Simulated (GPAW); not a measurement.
Input of the run:

```python
from ase import Atoms
from ase.dft.bandgap import bandgap
from ase.io import write
from ase.units import GPa
from gpaw import GPAW, PW, setup_paths

setup_paths.insert(0, '.')

atoms = Atoms(['Ta', 'O', 'O', 'O'],
              cell=[[4.0395512574, 0.0, 0.0],
                    [0.0, 4.0395512574, 0.0],
                    [0.0, 0.0, 3.8065593714]],
              scaled_positions=[[0.5, 0.5, 0.5],
                                [0.5, 0.0, 0.5],
                                [0.5, 0.5, 0.0],
                                [0.0, 0.5, 0.5]],
              pbc=True)

calc = GPAW(mode=PW(800),
            xc='PBEsol',
            kpts={'size': (6, 6, 6), 'gamma': True},
            occupations={'name': 'fermi-dirac', 'width': 0.05},
            nbands=29,
            convergence={'density': 1e-05, 'energy': 1e-05},
            maxiter=150,
            txt='gpaw.txt')
atoms.calc = calc
energy = atoms.get_potential_energy()
forces = atoms.get_forces()
stress = atoms.get_stress()
calc.write('gs.gpw')
write('result.traj', atoms)
print(f'Energy: {energy:.6f} eV')
print('Forces (eV/A):')
print(forces.round(4))
print('Stress (GPa):', (stress / GPa).round(3))
print('Fermi level:', round(calc.get_fermi_level(), 4), 'eV')
print(f'Gap: {bandgap(calc)[0]:.4f} eV, direct: {bandgap(calc, direct=True)[0]:.4f} eV')

path = atoms.cell.bandpath('GXMGZRAZ,XR,MA', npoints=60, eps=1e-4)
bs_calc = calc.fixed_density(kpts=path, symmetry='off', nbands=44,
                             convergence={'bands': 'CBM+6.0', 'eigenstates': 1e-6}, txt='bands.txt')
bs = bs_calc.band_structure()
bs.write('bs.json')
print(f'Gap on the path: {bandgap(bs_calc)[0]:.4f} eV')
```

System: TaO₃, space group P4/mmm (No. 123), 4 atoms in the cell.

GPAW; PBEsol, PAW data sets generated in the run's folder for this functional, no spin polarisation, no spin-orbit coupling, 6×6×6 k mesh, 800 eV cutoff, Fermi-Dirac smearing of 0.05 eV.

What does the calculation give for the electronic structure? The path is Γ–X–M–Γ–Z–R–A–Z|X–R|M–A.

A metal: 3 bands cross the Fermi level along this path. Bands cross the Fermi level on X–M, M–Γ, Z–R, R–A, A–Z, X–R and M–A, and not on Γ–X and Γ–Z. At Γ the nearest levels lie 0.36 eV below and 2.87 eV above the Fermi level.

An odd number of electrons without spin polarisation forces a metal. Spin-orbit coupling is left out, which matters for Ta. The k mesh is thin for a metal, so its Fermi level is uncertain. The cell is under a strain of +2 % (tetragonal). The cell is at −4 GPa in this functional. The cell comes from a database of computed structures, and whether it is the stable form of this composition wasn't checked. Bands are joined in order of energy, so crossings between the computed points show as kinks or gaps.

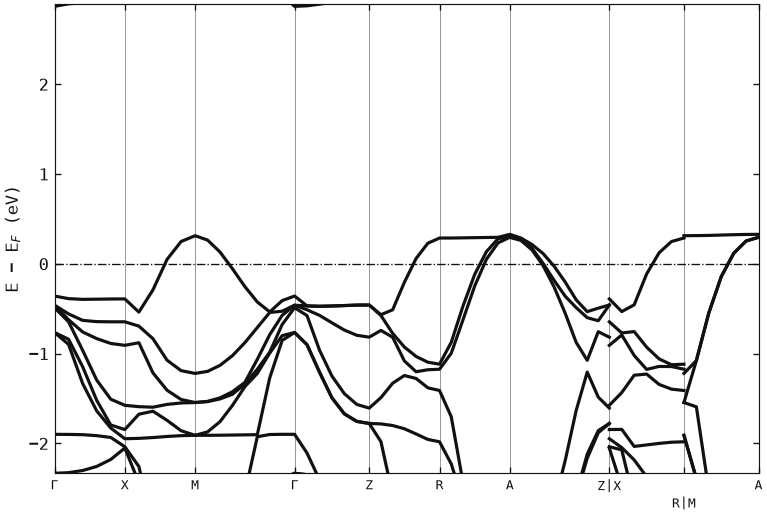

Band structure. Energies are counted from the Fermi level.

Run time: the PBEsol band structure behind this (4 atoms in its input) took 1.7 min of wall time on one thread of Arm Neoverse V2. The host was shared with other jobs, which can slow a run.
